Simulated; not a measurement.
**What TiRh (Pm-3m) distorts into**

Wanted: the energy along a soft mode of TiRh (Pm-3m) and the structure at the end.

Main program and level: unnamed code; DFT PBEsol, scalar-relativistic, plane waves, PAW; PAW set soft_1.

## Step 1: Starting point

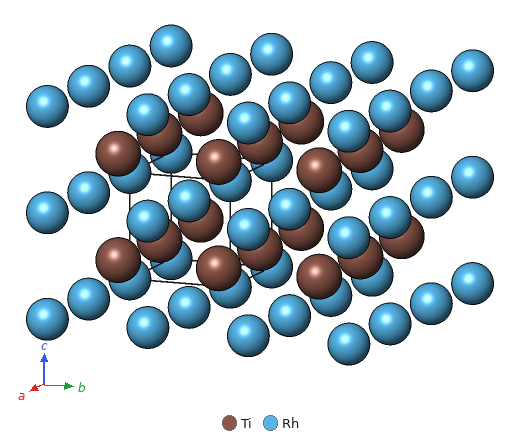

The cell as given, slightly off an axis (titanium brown, rhodium blue). 3×3×2 cells are drawn. Some periodic images of atoms are drawn too.

## Step 2: The dispersion

The cell comes from relaxations at this level that are not shown. Stability and thermal properties need the whole zone. Linear response on a 4×4×4 q mesh gives force constants as far as a supercell of that size would.

The input, input.yaml:

```yaml
crystal:
  lattice:
    - [3.070674756, 0.0, 0.0]
    - [0.0, 3.070674756, 0.0]
    - [0.0, 0.0, 3.070674756]
  atoms:
    - { symbol: Ti, position: [0.5, 0.5, 0.5] }
    - { symbol: Rh, position: [0.0, 0.0, 0.0] }
kpoints:
  mp_grid: { grid: [16, 16, 16] }
hamiltonian:
  xc: pbesol
  pseudopotentials: { kind: paw, paw: { folder: soft_1 }, xc_functional: pbe }
scf:
  occupations: { method: methfessel_paxton, width: 0.2 }
output:
  eigenvalues: true
phonons:
  method: dfpt
  qmesh: [4, 4, 4]
  temperatures: { t_max: 1000, t_step: 50 }
  qpath:
    path:
      - [[0.0, 0.0, 0.0], [0.0, 0.5, 0.0], [0.5, 0.5, 0.0], [0.0, 0.0, 0.0], [0.5, 0.5, 0.5], [0.0, 0.5, 0.0]]
      - [[0.5, 0.5, 0.5], [0.5, 0.5, 0.0]]
    npoints: 10
```

Launch:

```
dft run input.yaml --threads 4 --pin off --max-ram 10240MiB --backend cpu --events-out ev --progress --plain --runs-dir out
```

Numbers of over 12 decimals in the logs are rounded to 6 here.

Output:

```text
Engine: dft, x86_64-unknown-linux-gnu
Pseudopotentials: kind: paw
Pseudopotential: Ti, paw, valence charge 12, recommended cutoff 420 eV (normal), soft_1/Ti.paw
Pseudopotential: Rh, paw, valence charge 17, recommended cutoff 420 eV (normal), soft_1/Rh.paw
Functional definition: PBEsol
  exchange = pbesol_x
  correlation = pbesol_c
Crystal: 2 atoms, lattice volume = 28.954 Å³
Basis set: ecut = 420 eV, 587 PW (Γ), exchange–correlation on 48×48×48 points (8 copies of the dense FFT grid, shifted against one another)
Bands: 19, of which v1, the nominal top of the filled ones, is band 15 counted from 1 (14 counted from 0)
Symmetry: 48 space group operations
k-points: 165 of 4096
Non-local potential: Ti, projectors of the file, l = 0: 3, l = 1: 2, l = 2: 3, l = 3: 1
Non-local potential: Rh, projectors of the file, l = 0: 3, l = 1: 2, l = 2: 2, l = 3: 1
PAW form: soft (Blöchl's): semilocal exchange-correlation on the pseudo side does not see the compensation charge
PAW frozen core: Ti, regenerated for the run's functional, and the local potential with it (the file was generated under x = pbe(κ = 0.804, μ = 0.219515), c = pbe(β = 0.066725))
PAW frozen core: Rh, regenerated for the run's functional, and the local potential with it (the file was generated under x = pbe(κ = 0.804, μ = 0.219515), c = pbe(β = 0.066725))
PAW one-centre angular grid: Ti, 590 points (default); XC on 64 Gauss nodes
PAW one-centre angular grid: Rh, 590 points (default); XC on 64 Gauss nodes
Initial density: superposition of atomic densities (chi_scale 0.1, normalization cell, long waves kept (reshape's long-wave potential 0.00 eV rms))
Initial wavefunctions: pseudopotential atomic-orbital guess
Functional: x = pbesol(κ = 0.804, μ = 0.123457), c = pbesol(β = 0.046)
SCF iter   1: F=—  HF=-8819.663980 eV  |F-HF|=—  |Δ(HF+E_count)|=         —  Δρ=3.69e-1  dr2=6.38e1  ethr=3.10e-3  ⟨swp⟩=4.4  Hψ=11535  notcnv=0
preconditioner: auto → none  [metal: Δε(μ)=0.014 eV  Ē_g=4.392 eV  σ=0.200 eV  W_gap=0.06  n_scr=6 (ndim 8)  ℏωp=24.9 eV  f_vac=0.000  D(μ)=2.50/eV (n_scr^D=26)  sad-step TF]
SCF iter   2: F=—  HF=-8816.865125 eV  |F-HF|=—  |Δ(HF+E_count)|=    2.80e0  S|Δr|=    0.00e0  Δρ=2.80e-1  dr2=3.80e1  ethr=3.10e-3  ⟨swp⟩=2.0  Hψ=7244  notcnv=0  defer=13
SCF iter   3: F=—  HF=-8814.273741 eV  |F-HF|=—  |Δ(HF+E_count)|=    2.59e0  S|Δr|=    0.00e0  Δρ=5.18e-2  dr2=9.37e-1  ethr=3.10e-3  ⟨swp⟩=2.9  Hψ=6203  notcnv=0  defer=13
SCF iter   4: F=—  HF=-8814.148500 eV  |F-HF|=—  |Δ(HF+E_count)|=   1.25e-1  S|Δr|=    0.00e0  Δρ=1.54e-2  dr2=3.63e-2  ethr=3.10e-3  ⟨swp⟩=2.8  Hψ=6102  notcnv=0
SCF iter   5: F=—  HF=-8814.144192 eV  |F-HF|=—  |Δ(HF+E_count)|=   4.31e-3  S|Δr|=    0.00e0  Δρ=8.13e-3  dr2=1.98e-2  ethr=1.25e-4  ⟨swp⟩=2.0  Hψ=5873  notcnv=0
SCF iter   6: F=—  HF=-8814.141754 eV  |F-HF|=—  |Δ(HF+E_count)|=   2.44e-3  S|Δr|=    0.00e0  Δρ=1.33e-3  dr2=7.88e-4  ethr=6.82e-5  ⟨swp⟩=1.9  Hψ=3916  notcnv=0
SCF iter   7: F=—  HF=-8814.141668 eV  |F-HF|=—  |Δ(HF+E_count)|=   8.56e-5  S|Δr|=    0.00e0  Δρ=2.37e-4  dr2=2.36e-5  ethr=2.72e-6  ⟨swp⟩=1.4  Hψ=3257  notcnv=0
SCF iter   8: F=—  HF=-8814.141671 eV  |F-HF|=—  |Δ(HF+E_count)|=   2.19e-6  S|Δr|=    0.00e0  Δρ=4.81e-5  dr2=3.32e-7  ethr=8.15e-8  ⟨swp⟩=1.6  Hψ=3411  notcnv=0
SCF iter   9: F=—  HF=-8814.141668 eV  |F-HF|=—  |Δ(HF+E_count)|=   2.48e-6  S|Δr|=    0.00e0  Δρ=3.42e-6  dr2=3.10e-9  ethr=1.14e-9  ⟨swp⟩=2.5  Hψ=5032  notcnv=0
SCF iter  10: F=-8814.141668 eV  HF=-8814.141668 eV  |F-HF|=5.46e-12  |Δ(HF+E_count)|=  6.04e-10  S|Δr|=    0.00e0  Δρ=1.84e-7  dr2=5.14e-12  ethr=1.00e-12  ⟨swp⟩=4.0  Hψ=15185  notcnv=0
SCF 1 converged in 10 iterations: F = -8814.141668 eV  dr2 = 5.14e-12
  greatest PAW one-centre occupation: 0.999 electrons in one spin orbital (limit 2), on the Rh atom at site 1 (counted from 0), in its partial waves of l = 0
phonons: the bands overlap, so this run is a metal and interpolates without the dipole-dipole term. If the crystal is really an insulator or semiconductor, its LO-TO splitting is missing
NSCF: frozen V_eff on 165 k-points
NSCF: frozen V_eff on 405 k-points
DFPT response loops at q = (0, 0, 0) (fractional): preconditioner auto → Kerker (q_TF=auto, 2.729 Å⁻¹) (partly filled bands, converged f_vac=0.000); β = 1.00, the filter's whole step (`scf.mixing.beta` (0.50) is not read by the response loops under this deck's `scf.mixing.preconditioner`; to damp them name `kerker` or `kerker_dos`, under which they read `scf.mixing.beta`, and type it under 1.00, their step now; both keys bind the ground state too); Broyden in place of MSR1
NSCF: frozen V_eff on 2592 k-points
DFPT response loops at q = (0, 0, 0.25) (fractional): mixed as the last ones told, above
NSCF: frozen V_eff on 1458 k-points
DFPT response loops at q = (0, 0, -0.5) (fractional): mixed as the last ones told, above
NSCF: frozen V_eff on 4608 k-points
DFPT response loops at q = (0, 0.25, 0.25) (fractional): mixed as the last ones told, above
NSCF: frozen V_eff on 2592 k-points
DFPT response loops at q = (0, 0.25, -0.5) (fractional): mixed as the last ones told, above
NSCF: frozen V_eff on 1458 k-points
DFPT response loops at q = (0, -0.5, -0.5) (fractional): mixed as the last ones told, above
NSCF: frozen V_eff on 4352 k-points
DFPT response loops at q = (0.25, 0.25, 0.25) (fractional): mixed as the last ones told, above
NSCF: frozen V_eff on 4608 k-points
DFPT response loops at q = (0.25, 0.25, -0.5) (fractional): mixed as the last ones told, above
NSCF: frozen V_eff on 2592 k-points
DFPT response loops at q = (0.25, -0.5, -0.5) (fractional): mixed as the last ones told, above
NSCF: frozen V_eff on 810 k-points
DFPT response loops at q = (-0.5, -0.5, -0.5) (fractional): mixed as the last ones told, above
SCF converged after 10 iterations
Stability not checked: this state was not tested for a lower state beside it, because cold or Methfessel-Paxton smearing, or corrected tetrahedra, fill the levels in a way that the test cannot read (fill_not_monotonic; see scf.lower_state_search)
Free energy (F): -8814.141668 eV
Harris-Foulkes:  -8814.141668 eV  (|F-HF|=5.46e-12)
Internal energy: -8814.141357 eV  (E = F + TS)
E sigma→0 (E₀):  -8814.141590 eV
Entropy (-TS):   -0.000311 eV (-0.156 meV/atom)
Fermi energy:    19.154409 eV
--- Per-component energies (eV) ---
  E_band       = -243.751333
  E_kinetic    = 820.497965
  E_local      = -2385.541270  (includes V_loc(G=0)·N_el)
  E_nonlocal   = 361.769674
  E_hartree    = 911.525547
  E_xc         = -317.345768
  E_vxc        = -399.597055  (∫ρ·V_xc dr)
  E_paw        = -4557.714281  (= ΣΔE_a)
  E_vpaw       = -463.931566  (= ΣTr[D̂ρ^β])
  E_aug_tail   = -0.000075  (compensation charges beyond the density's cutoff)
  E_ewald      = -3647.748735
  E_core_change = 0.415585  (= ΣΔE_core)
  E_smearing   = -0.000311  (= −TS)
  E_closure    = 0.000000  (closes the sum)
  Σ components = -8814.141668   (vs F -8814.141668, Δ=0.00e0)
--- Band table (eV; the first three rows and the last of 165) ---
  k-point 0: bands = [... 11 lower, 16.6678, 16.6678, 16.6678, 19.9365, 19.9365, 21.7132, 21.7132, 21.7132]
  k-point 1: bands = [... 11 lower, 16.6544, 16.6544, 16.6893, 19.8727, 19.9598, 21.5820, 21.5820, 21.6787]
  k-point 2: bands = [... 11 lower, 16.6170, 16.6170, 16.7520, 19.6879, 20.0246, 21.2437, 21.2437, 21.5792]
  k-point 164: bands = [... 11 lower, 17.2064, 17.2064, 17.2064, 18.3334, 18.3334, 21.6589, 21.6589, 27.5365]
--- Phonons (Γ-DFPT): 2 representative perturbations + reference (Σ response iterations 6) ---
  ASR residual: 5.642e-5 → 0.000e0 eV/Å²; symmetrization residual: 4.607e-6 eV/Å²
  ASR residual per site (eV/Å²): 4.83e-5 5.64e-5
  Γ frequencies (cm⁻¹): 0.00 0.00 0.00 193.36 193.36 193.36
--- Phonons (arbitrary-q DFPT): 10 irreducible q on the 4×4×4 mesh ---
  q = [0.0000, 0.0000, 0.0000] (star 1, of the zone-centre solve; hermiticity 2.05e-6, symmetrization 9.82e-13): -0.00 -0.00 0.00 193.36 193.36 193.36
  q = [0.0000, 0.0000, 0.2500] (star 6, 4 solved perturbations in 4032 linear systems a pass and spin channel, the states on 1296 of 4096 k-point pairs; hermiticity 2.05e-6, symmetrization 1.71e-12): 64.53 64.53 98.23 183.57 183.57 198.40
  q = [0.0000, 0.0000, -0.5000] (star 3, 4 solved perturbations in 2268 linear systems a pass and spin channel, the states on 729 of 4096 k-point pairs; hermiticity 6.51e-14, symmetrization 1.01e-12): 62.97 62.97 129.36 170.67 170.67 258.80
  q = [0.0000, 0.2500, 0.2500] (star 12, 4 solved perturbations in 7056 linear systems a pass and spin channel, the states on 2304 of 4096 k-point pairs; hermiticity 1.44e-6, symmetrization 1.34e-13): -6.54 71.78 78.96 175.82 206.82 219.56
  q = [0.0000, 0.2500, -0.5000] (star 12, 6 solved perturbations on 1296 of 4096 k-point pairs; hermiticity 1.45e-6, symmetrization 3.47e-14): -43.98 67.22 68.99 172.94 219.73 266.35
  q = [0.0000, -0.5000, -0.5000] (star 3, 4 solved perturbations in 2268 linear systems a pass and spin channel, the states on 729 of 4096 k-point pairs; hermiticity 1.72e-6, symmetrization 1.65e-13): 35.68 35.68 63.32 172.84 251.90 251.90
  q = [0.2500, 0.2500, 0.2500] (star 8, 2 solved perturbations on 2176 of 4096 k-point pairs; hermiticity 9.44e-7, symmetrization 1.11e-13): -98.34 18.89 18.89 206.22 207.23 207.23
  q = [0.2500, 0.2500, -0.5000] (star 12, 4 solved perturbations in 7056 linear systems a pass and spin channel, the states on 2304 of 4096 k-point pairs; hermiticity 1.62e-6, symmetrization 6.98e-13): -47.46 77.60 80.15 199.64 207.21 257.41
  q = [0.2500, -0.5000, -0.5000] (star 6, 4 solved perturbations in 4032 linear systems a pass and spin channel, the states on 1296 of 4096 k-point pairs; hermiticity 2.64e-6, symmetrization 2.32e-13): 51.86 81.20 81.20 198.30 245.13 245.13
  q = [-0.5000, -0.5000, -0.5000] (star 1, 2 solved perturbations on 405 of 4096 k-point pairs; hermiticity 1.12e-13, symmetrization 2.30e-12): 86.99 86.99 86.99 232.59 232.59 232.59
  sum rule: each row above includes the acoustic sum rule's correction from the zone centre's row sums; it moved no ω² by more than (0.52 cm⁻¹)²
  mesh force constants: q→R imaginary residual 2.96e-18; ASR residual 5.642e-5 → 0.000e0 eV/Å²; symmetrization residual 4.441e-15 eV/Å²
  interpolated dispersion: 62 rows × 6 modes
  density of states and harmonic sums: on the 20×20×20 q-mesh, interpolated from the force constants of a 4×4×4 supercell (no non-analytic term)
  largest difference from the sums on the solved wave vectors: F 5.06e-2 eV, S 6.36e-5 and C_V 1.58e-5 eV/K
  zero-point energy: 0.048729 eV/cell   skipped modes (ω ≤ 0): 151, of them read as no rigid motion or as one in doubt: 148 (5.835e-1 modes/cell left out, lowest -98.34 cm⁻¹)   left out of the sums: 9.73e-2 of the cell's modes: C_V's classical limit lies that fraction below 3 k_B per atom; for a crystal, a wire or a layer, F and S can be off by more, and a phonons.interpolated_qmesh denser along its periods is the remedy for the sampling
```

The job ended after 5.2 min (4 threads of Intel Xeon 6975P-C (Granite Rapids), shared host; peak memory 3.4 GiB).

Numbers from this step:

```yaml
volume_per_atom: 14.48 Å³
gap_on_the_k_mesh: 0 eV
sum_rule_residual_before_enforcement: 5.64e-5 eV/Å²
lowest_frequency_on_the_path: -98.34 cm⁻¹
point_group: m-3m
highest_frequency: 266.7 cm⁻¹
highest_optical_zone_centre_mode_no_lo_to_term: 193.4 cm⁻¹
lowest_optical_zone_centre_mode: 193.4 cm⁻¹
lowest_mode_on_the_q_mesh_acoustic_ones_at_the_zone_centre_apart: -98.34 cm⁻¹
```

Frequencies (cm⁻¹) solved at each irreducible wavevector; negative means imaginary. Frequencies by wavevector, by row:

```
q in reciprocal lattice units  star  mode 1  mode 2  mode 3  mode 4  mode 5  mode 6
                        0 0 0     1       0       0       0   193.4   193.4   193.4
                     0 0 0.25     6    64.5    64.5    98.2   183.6   183.6   198.4
                     0 0 -0.5     3      63      63   129.4   170.7   170.7   258.8
                  0 0.25 0.25    12    -6.5    71.8      79   175.8   206.8   219.6
                  0 0.25 -0.5    12     -44    67.2      69   172.9   219.7   266.4
                  0 -0.5 -0.5     3    35.7    35.7    63.3   172.8   251.9   251.9
               0.25 0.25 0.25     8   -98.3    18.9    18.9   206.2   207.2   207.2
               0.25 0.25 -0.5    12   -47.5    77.6    80.2   199.6   207.2   257.4
               0.25 -0.5 -0.5     6    51.9    81.2    81.2   198.3   245.1   245.1
               -0.5 -0.5 -0.5     1      87      87      87   232.6   232.6   232.6
```

Interpolated from a 4×4×4 q mesh. The phonon branches at the labelled points (cm⁻¹):

| point | branch 1 | branch 2 | branch 3 | branch 4 | branch 5 | branch 6 |
| --- | --- | --- | --- | --- | --- | --- |
| Γ | 0 | 0 | 0 | 193 | 193 | 193 |
| X | 63 | 63 | 129 | 171 | 171 | 259 |
| M | 36 | 36 | 63 | 173 | 252 | 252 |
| Γ | 0 | 0 | 0 | 193 | 193 | 193 |
| R | 87 | 87 | 87 | 233 | 233 | 233 |
| X | 63 | 63 | 129 | 171 | 171 | 259 |
| jump to R | 87 | 87 | 87 | 233 | 233 | 233 |
| M | 36 | 36 | 63 | 173 | 252 | 252 |

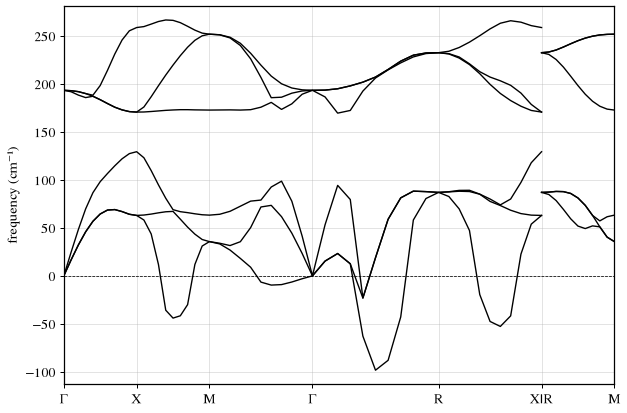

Phonon branches along the path.

Symmetry leaves 10 wavevectors to solve. The lowest mode among them, the acoustic zeros apart, lies at q = (0.25, 0.25, 0.25) and is imaginary, 98.3i cm⁻¹, so the energy falls along it.

## Step 3: The mode frozen in, largest atomic shift 0 Å

The mode followed lies at q = (0.25, 0.25, -0.5) with frequency 47.5i cm⁻¹, one of the unstable modes though not the softest. At small amplitude the distorted cell has space group no. 63 by a symmetry search on the positions. The undistorted cell that holds it gives the zero of energy on the same k mesh.

System of this step: TiRh. It takes space group Pm-3m (No. 221, cubic). Conventional cell: a = 3.071 Å, b = 3.071 Å, c = 3.071 Å, α = 90.00°, β = 90.00°, γ = 90.00°. Nearest to Ti lie 8 Rh at 2.66 Å. Nearest to Rh lie 8 Ti at 2.66 Å. Farther neighbours are not listed.

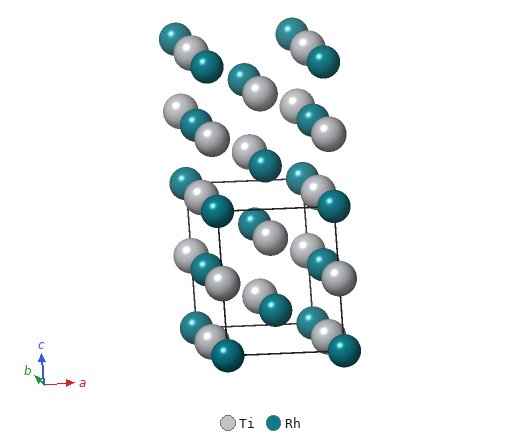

The cell of this step (titanium light grey, rhodium blue). 1×1×2 cells are drawn. Some periodic images of atoms are drawn too.

input.yaml, the sections that differ from step 2:

```yaml
crystal:
  lattice:
    - [-3.070674756, 3.070674756, 0.0]
    - [-3.070674756, -3.070674756, -3.070674756]
    - [-3.070674756, -3.070674756, 3.070674756]
  atoms:
    - { symbol: Ti, position: [0.5, 0.25, 0.75] }
    - { symbol: Ti, position: [0.0, 0.0, 0.5] }
    - { symbol: Ti, position: [0.5, 0.75, 0.25] }
    - { symbol: Ti, position: [0.0, 0.5, 0.0] }
    - { symbol: Rh, position: [0.5, 0.75, 0.75] }
    - { symbol: Rh, position: [0.0, 0.5, 0.5] }
    - { symbol: Rh, position: [0.5, 0.25, 0.25] }
    - { symbol: Rh, position: [1.0, 1.0, 0.0] }
kpoints:
  mp_grid: { grid: [8, 8, 8] }
output:
  forces: true
  stress: true
  eigenvalues: true
# hamiltonian, scf: as in step 2
# phonons: removed
```

Output:

```text
[...]
Crystal: 8 atoms, lattice volume = 115.814 Å³
Basis set: ecut = 420 eV, 2275 PW (Γ), exchange–correlation on 60×72×72 points (8 copies of the dense FFT grid, shifted against one another)
Bands: 70, of which v1, the nominal top of the filled ones, is band 58 counted from 1 (57 counted from 0)
Symmetry: 32 space group operations
[...]
k-points: 105 of 512
[...]
k-point 0: bands = [... 54 lower, 18.2660, 18.9792, 18.9792, 19.0800, 19.5057, 19.5057, 19.8307, 19.8307, ... 8 higher]
  k-point 1: bands = [... 54 lower, 18.1166, 18.9656, 19.1538, 19.3166, 19.4721, 19.5747, 19.5890, 19.6882, ... 8 higher]
  k-point 2: bands = [... 54 lower, 17.7120, 18.4450, 19.3497, 19.3936, 19.4554, 19.5133, 19.5410, 19.7231, ... 8 higher]
  k-point 104: bands = [... 54 lower, 17.6945, 17.6945, 17.8961, 17.8961, 18.9791, 18.9791, 19.4028, 19.4028, ... 8 higher]
[key lines of the parts left out:]
SCF converged after 9 iterations
Free energy (F): -35256.567397 eV
Fermi energy:    19.152804 eV
P = ⅓ Tr σ = -0.0105 GPa (-0.105 kbar)
```

Elapsed: 7.5 s, on 4 threads; peak memory 0.95 GiB; 28 s of CPU time.

Numbers from this step:

* pressure: -0.01051 GPa
* energy from the undistorted cell: 0 meV/atom

The run ends at a pressure of -0.01 GPa.

## Step 4: The mode frozen in, largest atomic shift 0.08 Å

The atoms are moved along the unstable eigenvector, the largest shift by 0.08 Å, with the cell fixed.

input.yaml, the sections that differ from step 3:

```yaml
crystal:
  lattice:
    - [-3.070674756, 3.070674756, 0.0]
    - [-3.070674756, -3.070674756, -3.070674756]
    - [-3.070674756, -3.070674756, 3.070674756]
  atoms:
    - { symbol: Ti, position: [0.5, 0.2549195636, 0.7450804364] }
    - { symbol: Ti, position: [0.0, -0.0049195636, 0.5049195636] }
    - { symbol: Ti, position: [0.5, 0.7450804364, 0.2549195636] }
    - { symbol: Ti, position: [0.0, 0.5049195636, -0.0049195636] }
    - { symbol: Rh, position: [0.5, 0.7592110932, 0.7592110932] }
    - { symbol: Rh, position: [0.0, 0.4907889068, 0.4907889068] }
    - { symbol: Rh, position: [0.5, 0.2407889068, 0.2407889068] }
    - { symbol: Rh, position: [1.0, 1.0092110932, 0.0092110932] }
# kpoints, hamiltonian, scf, output: as in step 3
```

Output:

```text
[...]
Crystal: 8 atoms, lattice volume = 115.814 Å³
Basis set: ecut = 420 eV, 2275 PW (Γ), exchange–correlation on 60×72×72 points (8 copies of the dense FFT grid, shifted against one another)
Bands: 70, of which v1, the nominal top of the filled ones, is band 58 counted from 1 (57 counted from 0)
Symmetry: 8 space group operations
[...]
k-points: 105 of 512
[...]
k-point 0: bands = [... 54 lower, 18.2031, 18.8760, 18.9296, 19.0863, 19.4571, 19.5573, 19.8309, 19.9191, ... 8 higher]
  k-point 1: bands = [... 54 lower, 18.0670, 18.9713, 19.0815, 19.2375, 19.4473, 19.5354, 19.6938, 19.7284, ... 8 higher]
  k-point 2: bands = [... 54 lower, 17.6851, 18.4692, 19.2560, 19.3768, 19.4346, 19.4574, 19.5879, 19.7292, ... 8 higher]
  k-point 104: bands = [... 54 lower, 17.7304, 17.7304, 17.9272, 17.9272, 18.9115, 18.9115, 19.3793, 19.3793, ... 8 higher]
[key lines of the parts left out:]
SCF converged after 10 iterations
Free energy (F): -35256.572439 eV
Fermi energy:    19.122609 eV
P = ⅓ Tr σ = 0.1553 GPa (1.553 kbar)
```

Wall time 7.6 s (4 threads); peak memory 0.94 GiB; 29 s of CPU time.

This step gave:

```yaml
pressure: 0.1553 GPa
energy_from_the_undistorted_cell: -0.58 meV/atom
```

The energy, extrapolated to zero smearing, is -0.58 meV/atom against the undistorted cell.

The run ends at a pressure of 0.16 GPa, with forces up to 0.13 eV/Å.

## Step 5: Energy along the mode, all amplitudes (two of the runs are shown above)

An imaginary frequency means negative curvature, so the energy should fall and then rise again as anharmonic terms take over.

This step gave:

* depth at the lowest point sampled: 0.58 meV/atom
* largest atomic shift at that point: 0.08 Å

The energy from the parent by largest atomic shift:

```csv
largest atomic shift (Å),energy from the parent (meV/atom)
0.0000,0
0.0400,-0.312
0.0800,-0.58
0.1400,2.48
0.2200,19.7
```

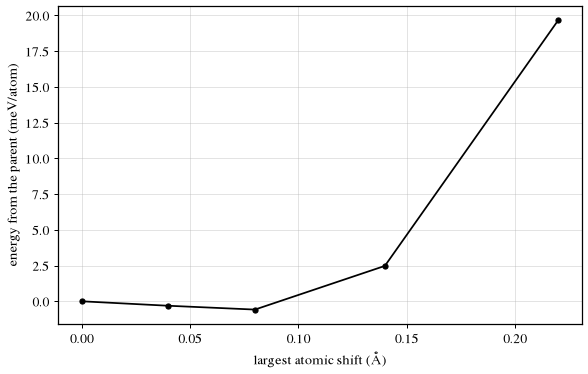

Energy from the parent, plotted against largest atomic shift.

Displacement at unit largest shift by atom:

| atom | x (Å) | y (Å) | z (Å) | size |
| --- | --- | --- | --- | --- |
| Ti1 | 0.000 | 0.000 | -0.378 | 0.378 |
| Ti2 | 0.000 | 0.000 | 0.378 | 0.378 |
| Ti3 | 0.000 | 0.000 | 0.378 | 0.378 |
| Ti4 | 0.000 | 0.000 | -0.378 | 0.378 |
| Rh5 | -0.707 | -0.707 | 0.000 | 1.000 |
| Rh6 | 0.707 | 0.707 | 0.000 | 1.000 |
| Rh7 | 0.707 | 0.707 | 0.000 | 1.000 |
| Rh8 | -0.707 | -0.707 | 0.000 | 1.000 |

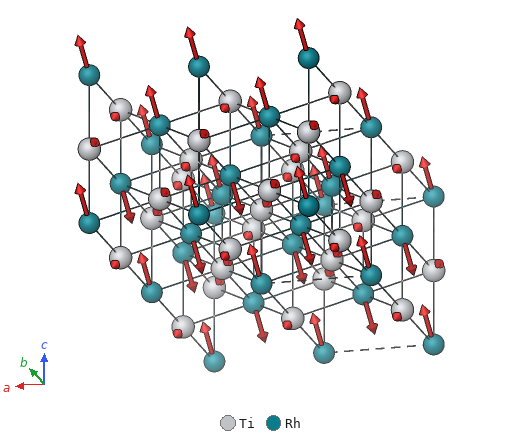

Displacement at unit largest shift as arrows, the longest 1.000 Å. 2×2×1 cells are drawn. Some periodic images of atoms are drawn too.

The lowest of the steps tried is at 0.08 Å, 0.58 meV/atom below the parent; the bottom of the well need not coincide with a step.

[end of part 1 of 3]

[Logs are printed without paths, hosts, clocks, repeated set-up lines and the standing remarks that a program may print on its own settings, such as how far it seeks lower states.]

[Hosts, paths, dates, database ids (printed as entryN), source tags and the programs' standing remarks are cut or masked in the printed files.]
